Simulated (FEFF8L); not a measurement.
# CeSnRh: extended fine structure at the Rh K edge at several temperatures

CeSnRh (space group P6̄2m, No. 189); a = 7.464 Å and c = 4.085 Å. The EXAFS of one Rh site was computed with FEFF from the structure: scattering paths within 5.7 Å, amplitude factor 1. Left: the oscillations, weighted by k². Right: the size of their Fourier transform over k from 3 to 14.5 1/Å. The nearest neighbours are six Sn at 2.77 Å, three Ce at 3.09 Å, two Rh at 4.09 Å and three Ce at 4.37 Å.

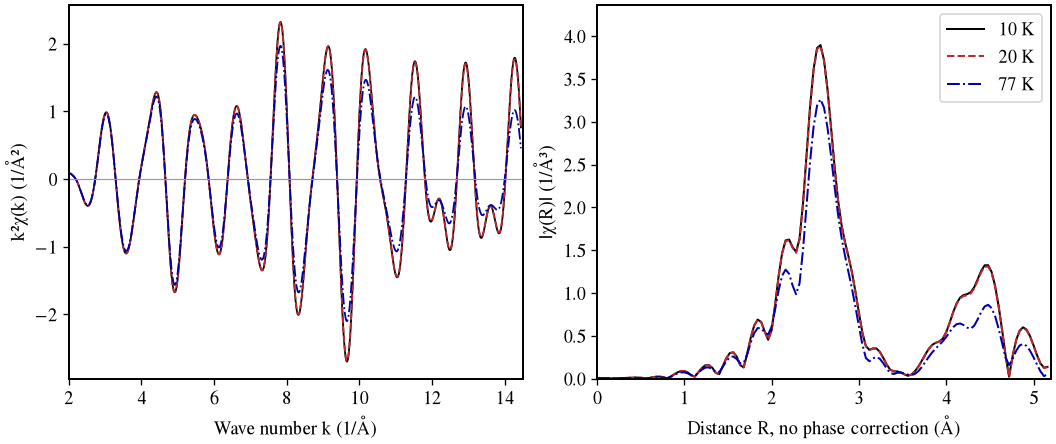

From 10 to 77 K the oscillations between 8 and 12 1/Å shrink to 79 % of their size, and the transform's peak at 2.55 Å, the highest at 10 K, to 83 %. The thermal motion of the atoms smears the distances, which damps the signal more the larger k is. Its size comes from a correlated Debye model with an assumed Debye temperature of 190 K, not from measured or computed vibrations. As all pairs share one Debye temperature, stiff bonds come out too soft and soft ones too stiff. One structure serves for all temperatures, so expansion and phase changes aren't included. The cell comes from a calculation, not from diffraction.

Run times and hardware (FEFF8L, CeSnRh, core hole full), all on 1 thread of Arm Neoverse N1, shared host:

| run | runs | wall time |
| --- | --- | --- |
| EXAFS paths | 1 | 15 s |
| EXAFS from stored paths | 2 | 0.08 to 0.09 s each |

Each time is that of one step. Some steps read the files of earlier runs, which need not all be listed here.
